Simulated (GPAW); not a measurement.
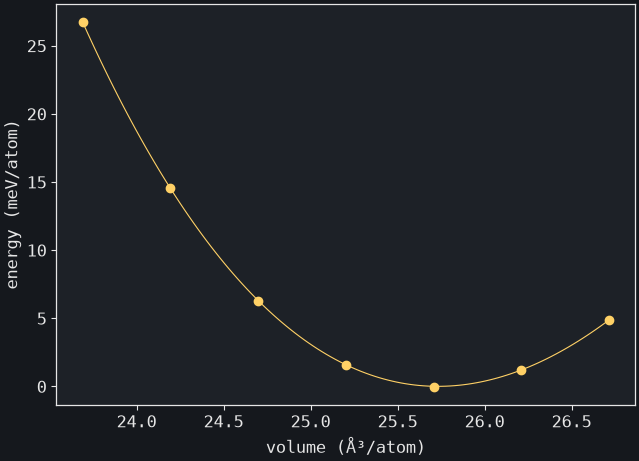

The picture above shows the energy against volume for BaBrF, space group P4/nmm (No. 129).

Cell as given: a = 4.508 Å, b = 4.508 Å, c = 7.441 Å, α = 90.00°, β = 90.00°, γ = 90.00°; 6 atoms.

Method: PAW DFT in plane waves, on a grid or in atomic orbitals, no spin polarisation; energies at scaled volumes of the given cell, shape and fractions fixed, counted from the fit's minimum, third-order Birch-Murnaghan fit (GPAW 26.7.0). Level: r2SCAN.

```csv
setting,value
k mesh,4×4×3
occupations,Fermi–Dirac
smearing width,0.05 eV
potentials,GPAW PAW data sets (gpaw data 1.2.1)
wave cutoff,800 eV
program settings,basis pw
```

What equilibrium volume and bulk modulus follow from the curve?

Answer. A third-order Birch–Murnaghan fit gives V0 = 25.73 Å³/atom, B0 = 44.8 GPa and B′ = 5.0.

Keep in mind: the fit and the printed pressures don't fully agree, or the minimum lies near the end of the range; shape and atomic fractions are frozen while scaling, which makes layered, chain and framework solids too stiff.

The r2SCAN equation of state behind this (6 atoms in its input) took 15 min (wall time) on 4 MPI ranks of Intel Xeon at 2.5 GHz (Skylake/Cascade Lake). The host was shared, so the time is rough.
